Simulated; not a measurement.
# ThTi2O6 (C2/m): the host for defect calculations, part 3 of 3

Aim: the runs on the perfect crystal ThTi2O6 (C2/m) that a defect calculation needs first.

Plane-wave PAW DFT, PBEsol; single point of the host's primitive cell on a dense mesh (the session's first sound run).

So far: Starting point; Primitive cell on a dense mesh; Self-consistent run; Defect free supercell relaxed from its symmetric sites.

## Step 5: Defect free supercell relaxed from displaced atoms

This step: plane-wave PAW DFT, PBEsol; relaxation of the defect-free supercell from random displacements, a test of the host's stability.

pristine.rattled/input.yaml

```yaml
crystal:
  lattice:
    - [-3.4569577434, 3.8088811745, 6.1023713291]
    - [6.3953644916, 0.0, 6.0655011847]
    - [9.852322235, 3.8088811745, -0.0368701444]
  atoms:
    - { symbol: Th, position: [0.0, 0.0, 0.0] }
    - { symbol: Th, position: [0.0, 0.0, 0.5] }
    - { symbol: Th, position: [0.5, 0.5, 0.0] }
    - { symbol: Th, position: [0.5, 0.5, 0.5] }
    - { symbol: Ti, position: [0.2149224271, 0.3917232648, 0.2850775729] }
    - { symbol: Ti, position: [0.2149224271, 0.3917232648, 0.7850775729] }
    - { symbol: Ti, position: [0.7149224271, 0.8917232648, 0.2850775729] }
    - { symbol: Ti, position: [0.7149224271, 0.8917232648, 0.7850775729] }
    - { symbol: Ti, position: [0.2850775729, 0.1082767352, 0.2149224271] }
    - { symbol: Ti, position: [0.2850775729, 0.1082767352, 0.7149224271] }
    - { symbol: Ti, position: [0.7850775729, 0.6082767352, 0.2149224271] }
    - { symbol: Ti, position: [0.7850775729, 0.6082767352, 0.7149224271] }
    - { symbol: O, position: [0.4368966243, 0.1607859245, 0.0631033757] }
    - { symbol: O, position: [0.4368966243, 0.1607859245, 0.5631033757] }
    - { symbol: O, position: [0.9368966243, 0.6607859245, 0.0631033757] }
    - { symbol: O, position: [0.9368966243, 0.6607859245, 0.5631033757] }
    - { symbol: O, position: [0.0631033757, 0.3392140755, 0.4368966243] }
    - { symbol: O, position: [0.0631033757, 0.3392140755, 0.9368966243] }
    - { symbol: O, position: [0.5631033757, 0.8392140755, 0.4368966243] }
    - { symbol: O, position: [0.5631033757, 0.8392140755, 0.9368966243] }
    - { symbol: O, position: [0.2743470739, 0.6194350092, 0.2256529261] }
    - { symbol: O, position: [0.2743470739, 0.6194350092, 0.7256529261] }
    - { symbol: O, position: [0.7743470739, 0.1194350092, 0.2256529261] }
    - { symbol: O, position: [0.7743470739, 0.1194350092, 0.7256529261] }
    - { symbol: O, position: [0.1678648257, 0.143090055, 0.3321351743] }
    - { symbol: O, position: [0.1678648257, 0.143090055, 0.8321351743] }
    - { symbol: O, position: [0.6678648257, 0.643090055, 0.3321351743] }
    - { symbol: O, position: [0.6678648257, 0.643090055, 0.8321351743] }
    - { symbol: O, position: [0.3321351743, 0.356909945, 0.1678648257] }
    - { symbol: O, position: [0.3321351743, 0.356909945, 0.6678648257] }
    - { symbol: O, position: [0.8321351743, 0.856909945, 0.1678648257] }
    - { symbol: O, position: [0.8321351743, 0.856909945, 0.6678648257] }
    - { symbol: O, position: [0.2256529261, 0.8805649908, 0.2743470739] }
    - { symbol: O, position: [0.2256529261, 0.8805649908, 0.7743470739] }
    - { symbol: O, position: [0.7256529261, 0.3805649908, 0.2743470739] }
    - { symbol: O, position: [0.7256529261, 0.3805649908, 0.7743470739] }
basis:
  ecutwfc: 420
  xc_grid: 2
hamiltonian:
  xc: pbesol
kpoints:
  mp_grid: { grid: [1, 1, 1] }
scf:
  occupations: { method: fermi_dirac, width: 0.01 }
  max_iter: 80
output:
  forces: true
relax:
  f_tol: 0.01
  max_steps: 120
  random_displacement: { amplitude: 0.08, seed: 6347 }
checkpoint:
  write: "../pristine.rattled.run"
  compress: false
  write_wavefunctions: false
  write_every: 100000
```

Launch:

```console
> dft run input.yaml --threads 4 --pin off --max-ram 7536MiB --backend cpu --events-out ev --progress --plain --runs-dir out
```

Numbers of over 12 decimals in the logs are rounded to 6 here.

Output:

```text
[...]
Crystal: 36 atoms, lattice volume = 457.028 Å³
Basis set: ecut = 420 eV, 8965 PW (Γ), exchange–correlation on 108×120×144 points (8 copies of the dense FFT grid, shifted against one another)
Bands: 180, of which v1, the nominal top of the filled ones, is band 144 counted from 1 (143 counted from 0)
Symmetry: 1 space group operations
k-points: 1
[...]
SCF iter   1: F=—  HF=-85535.835898 eV  |F-HF|=—  |Δ(HF+E_count)|=         —  Δρ=1.77e-2  dr2=1.20e0  ethr=1.77e-3  ⟨swp⟩=5.0  Hψ=662  notcnv=0  defer=17
[...]
SCF iter   9: F=-85535.584948 eV  HF=-85535.584949 eV  |F-HF|=2.02e-7  |Δ(HF+E_count)|=   1.64e-6  Δρ=1.32e-5  dr2=1.01e-6  ethr=8.68e-10  ⟨swp⟩=4.0  Hψ=540  notcnv=0
SCF 1 converged in 9 iterations: F = -85535.584948 eV  dr2 = 1.01e-6
[...]
relax step   1: F+E_penalty+E_count = -85535.58494842 eV  Δ(F+E_penalty+E_count) = +0.000e0 eV  max|allowed force component| = 2.094e0 eV/Å  Δτ_max = 0.0000 Å  (9 SCF iters, dr2 threshold 2.50e-6 eV, accepted)
[...]
relax step   2: F+E_penalty+E_count = -85536.55102516 eV  Δ(F+E_penalty+E_count) = -9.661e-1 eV  max|allowed force component| = 2.419e0 eV/Å  Δτ_max = 0.1601 Å  (7 SCF iters, dr2 threshold 1.00e-4 eV, accepted)
relax step   3: F+E_penalty+E_count = -85537.07410214 eV  Δ(F+E_penalty+E_count) = -5.231e-1 eV  max|allowed force component| = 5.754e-1 eV/Å  Δτ_max = 0.1050 Å  (7 SCF iters, dr2 threshold 1.00e-4 eV, accepted)
relax step   4: F+E_penalty+E_count = -85537.16192747 eV  Δ(F+E_penalty+E_count) = -8.783e-2 eV  max|allowed force component| = 5.767e-2 eV/Å  Δτ_max = 0.0820 Å  (7 SCF iters, dr2 threshold 2.07e-5 eV, accepted)
relax step   5: F+E_penalty+E_count = -85537.16337004 eV  Δ(F+E_penalty+E_count) = -1.443e-3 eV  max|allowed force component| = 5.601e-3 eV/Å  Δτ_max = 0.0107 Å  (7 SCF iters, dr2 threshold 2.08e-7 eV, accepted)
iter 1 solved again at ethr=2.73e-11 eV; its pass at ethr=3.10e-3 eV (dr2=7.85e-8 eV) is discarded
[...]
SCF iter   2: F=-85537.163370 eV  HF=-85537.163370 eV  |F-HF|=1.98e-8  |Δ(HF+E_count)|=   5.67e-5  Δρ=2.06e-6  dr2=3.61e-8  ethr=2.72e-11  ⟨swp⟩=4.0  Hψ=538  notcnv=0
SCF 6 converged in 2 iterations: F = -85537.163370 eV  dr2 = 3.61e-8
relax step   6: F+E_penalty+E_count = -85537.16337006 eV  Δ(F+E_penalty+E_count) = -1.848e-8 eV  max|allowed force component| = 5.614e-3 eV/Å  Δτ_max = 0.0000 Å  (2 SCF iters, accepted)
SCF converged after 2 iterations
Free energy (F): -85537.163370 eV
[...]
Internal energy: -85537.163370 eV  (E = F + TS)
E sigma→0 (E₀):  -85537.163370 eV
Fermi energy:    10.134426 eV
[...]
--- Forces (eV/Å), atoms counted from 1 ---
  atom   1  Th    -0.00011801     0.00140563    -0.00007574
  atom   2  Th     0.00031515     0.00011460     0.00028164
  atom   3  Th     0.00016392     0.00022995    -0.00059747
  atom   4  Th     0.00038170     0.00003276    -0.00066725
  atom   5  Ti     0.00279362    -0.00003369    -0.00161232
  atom   6  Ti     0.00190609     0.00020922    -0.00386928
  atom   7  Ti     0.00312418     0.00052442    -0.00220159
  atom   8  Ti     0.00492761     0.00008226    -0.00181123
  atom   9  Ti    -0.00515359     0.00138424     0.00318694
  atom  10  Ti    -0.00238743    -0.00007660     0.00298141
  atom  11  Ti    -0.00315905    -0.00081811     0.00302130
  atom  12  Ti    -0.00204254     0.00012784     0.00299577
  atom  13  O     -0.00066111     0.00049457     0.00146769
  atom  14  O     -0.00199221     0.00009771     0.00164073
  atom  15  O     -0.00096444     0.00083906     0.00170841
  atom  16  O     -0.00277074    -0.00033409     0.00125390
  atom  17  O      0.00154633    -0.00106526    -0.00182227
  atom  18  O      0.00181355     0.00000228    -0.00188604
  atom  19  O      0.00334484    -0.00108994    -0.00085457
  atom  20  O      0.00165505     0.00035707    -0.00144537
  atom  21  O      0.00424172    -0.00057576     0.00172186
  atom  22  O      0.00559928    -0.00036350     0.00369729
  atom  23  O      0.00524891    -0.00005802     0.00239809
  atom  24  O      0.00413147    -0.00010902     0.00232357
  atom  25  O     -0.00054011     0.00008459    -0.00288589
  atom  26  O      0.00013907     0.00018142    -0.00334635
  atom  27  O     -0.00151332    -0.00057379    -0.00349252
  atom  28  O     -0.00098083    -0.00035360    -0.00335443
  atom  29  O      0.00128699    -0.00073521     0.00251599
  atom  30  O     -0.00057346     0.00048864     0.00316211
  atom  31  O      0.00068196     0.00025330     0.00303879
  atom  32  O     -0.00107268    -0.00040044     0.00189269
  atom  33  O     -0.00526946     0.00035926    -0.00101759
  atom  34  O     -0.00561364    -0.00022684    -0.00261226
  atom  35  O     -0.00352268     0.00019747    -0.00336169
  atom  36  O     -0.00496155    -0.00065861    -0.00238121
  max |Σ_I F_I| component: 6.89e-6 eV/Å
--- Relaxed structure (6 steps of the walk, 6 accepted, 0 SCFs on fresh bases) ---
  F+E_penalty+E_count = -85537.16337006 eV   max|allowed force component| = 5.614e-3 eV/Å
  atoms:
    - { symbol: Th, position: [-0.000543, -0.000669, -0.000666] }
    - { symbol: Th, position: [-0.000522, -0.000720, 0.499342] }
    - { symbol: Th, position: [0.499487, 0.499365, -0.000662] }
    - { symbol: Th, position: [0.499462, 0.499392, 0.499351] }
    - { symbol: Ti, position: [0.215155, 0.392105, 0.283771] }
    - { symbol: Ti, position: [0.215060, 0.392176, 0.783696] }
    - { symbol: Ti, position: [0.715017, 0.892188, 0.283666] }
    - { symbol: Ti, position: [0.715111, 0.892118, 0.783750] }
    - { symbol: Ti, position: [0.283768, 0.106587, 0.214917] }
    - { symbol: Ti, position: [0.283886, 0.106485, 0.715006] }
    - { symbol: Ti, position: [0.783937, 0.606464, 0.215027] }
    - { symbol: Ti, position: [0.783824, 0.606576, 0.714917] }
    - { symbol: O, position: [0.436801, 0.163416, 0.061986] }
    - { symbol: O, position: [0.436826, 0.163434, 0.562013] }
    - { symbol: O, position: [0.936855, 0.663459, 0.061989] }
    - { symbol: O, position: [0.936810, 0.663529, 0.561985] }
    - { symbol: O, position: [0.062163, 0.335226, 0.436707] }
    - { symbol: O, position: [0.062115, 0.335252, 0.936689] }
    - { symbol: O, position: [0.562095, 0.835142, 0.436697] }
    - { symbol: O, position: [0.562121, 0.835185, 0.936719] }
    - { symbol: O, position: [0.275402, 0.619366, 0.223477] }
    - { symbol: O, position: [0.275412, 0.619328, 0.723475] }
    - { symbol: O, position: [0.775335, 0.119372, 0.223425] }
    - { symbol: O, position: [0.775307, 0.119407, 0.723462] }
    - { symbol: O, position: [0.167165, 0.143595, 0.331526] }
    - { symbol: O, position: [0.167225, 0.143520, 0.831585] }
    - { symbol: O, position: [0.667367, 0.643366, 0.331719] }
    - { symbol: O, position: [0.667210, 0.643568, 0.831547] }
    - { symbol: O, position: [0.331851, 0.355024, 0.167225] }
    - { symbol: O, position: [0.331658, 0.355210, 0.667060] }
    - { symbol: O, position: [0.831622, 0.855236, 0.167016] }
    - { symbol: O, position: [0.831730, 0.855183, 0.667116] }
    - { symbol: O, position: [0.223494, 0.879330, 0.275245] }
    - { symbol: O, position: [0.223554, 0.879311, 0.775228] }
    - { symbol: O, position: [0.723660, 0.379281, 0.275214] }
    - { symbol: O, position: [0.723606, 0.379290, 0.775283] }
```

It took 12 s on 4 threads of Arm Neoverse V1, shared host; peak memory 0.69 GiB; 43 s of CPU time.

Relaxation path:

| step | energy less that of the first step (eV) | largest force component (eV/Å) |
| --- | --- | --- |
| 1 | 0.0000 | 2.0941 |
| 2 | -0.9661 | 2.4191 |
| 3 | -1.4892 | 0.5754 |
| 4 | -1.5770 | 0.0577 |
| 5 | -1.5784 | 0.0056 |
| 6 | -1.5784 | 0.0056 |

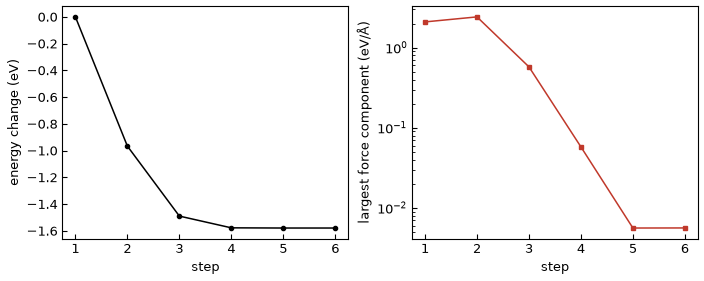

Energy and largest force along the relaxation.

The atoms that moved most (Å, from the sites as typed, ahead of the random displacement, the mean shift of all atoms taken out):

| atom | dx | dy | dz | length |
| --- | --- | --- | --- | --- |
| O19 | -0.016 | 0.000 | -0.024 | 0.028 |
| O16 | 0.016 | 0.000 | 0.023 | 0.028 |
| O20 | -0.015 | 0.000 | -0.023 | 0.028 |
| O15 | 0.015 | 0.000 | 0.023 | 0.028 |
| O14 | 0.015 | 0.000 | 0.023 | 0.028 |
| O18 | -0.015 | 0.000 | -0.023 | 0.027 |
| O17 | -0.015 | 0.000 | -0.023 | 0.027 |
| O13 | 0.015 | 0.000 | 0.023 | 0.027 |

Final coordinates:

```xyz
36
Lattice="-3.4570 3.8089 6.1024 6.3954 0.0000 6.0655 9.8523 3.8089 -0.0369" Properties=species:S:1:pos:R:3 pbc="T T T"
Th   -0.0090   -0.0046   -0.0074
Th    4.9169    1.8999   -0.0260
Th    1.4604    1.9000    6.0770
Th    6.3869    3.8044    6.0586
Ti    4.5597    1.9004    3.6808
Ti    9.4859    3.8041    3.6622
Ti    6.0288    3.8039    9.7644
Ti   10.9551    5.7090    9.7461
Ti    1.8181    1.8994    2.3702
Ti    6.7441    3.8047    2.3519
Ti    3.2870    3.8049    8.4545
Ti    8.2132    5.7085    8.4360
O     0.1458    1.8998    3.6544
O     5.0723    3.8045    3.6363
O     1.6151    3.8045    9.7390
O     6.5419    5.7087    9.7207
O     6.2316    1.9001    2.3966
O    11.1579    3.8043    2.3780
O     7.7004    3.8043    8.4796
O    12.6269    5.7089    8.4616
O     5.2108    1.9002    5.4291
O    10.1367    3.8046    5.4105
O     0.2844    3.8042    5.4472
O     5.2112    5.7086    5.4288
O     3.6068    1.8995    1.8789
O     8.5328    3.8044    1.8603
O     5.0757    3.8054    7.9626
O    10.0020    5.7086    7.9445
O     2.7709    1.9009    4.1723
O     7.6973    3.8040    4.1538
O     4.2402    3.8037   10.2561
O     9.1666    5.7089   10.2380
O     7.5628    1.8996    6.6873
O    12.4885    3.8042    6.6691
O     2.6355    3.8046    6.7064
O     7.5626    5.7091    6.6877
```

The relaxation ends 44 meV an atom lower than the displaced start, with a largest force component of 0.0056 eV/Å.

## Step 6: Results

* supercell relaxed in its symmetry less the displaced and relaxed one: 0.000 eV
* energy an atom at the zone centre alone less that on the dense mesh: -0.003 eV

**Reading.** Step 4: From the first step to the last the energy fell by 0.023 eV, and the largest move was 0.028 Å (O20 and 7 other atoms alike). Step 5: The energy fell by 1.578 eV from the randomly displaced start; against the sites as typed, O19 ends farthest off, by 0.03 Å, once the mean shift is taken out. The displaced cell ends within 0.01 eV of the symmetric one relaxed in its symmetry, so no lower structure shows in this supercell. All at zero temperature.

[Logs are printed without paths, hosts, clocks, repeated set-up lines and the standing remarks that a program may print on its own settings, such as how far it seeks lower states.]

[Hosts, paths, dates, database ids (printed as entryN), source tags and the programs' standing remarks are cut or masked in the printed files.]

[Runs of the host that timed out are not shown.]

[For some hosts the program warned that the k-mesh of the response run may be too coarse for force constants and the static dielectric constant; such warnings are not always shown.]
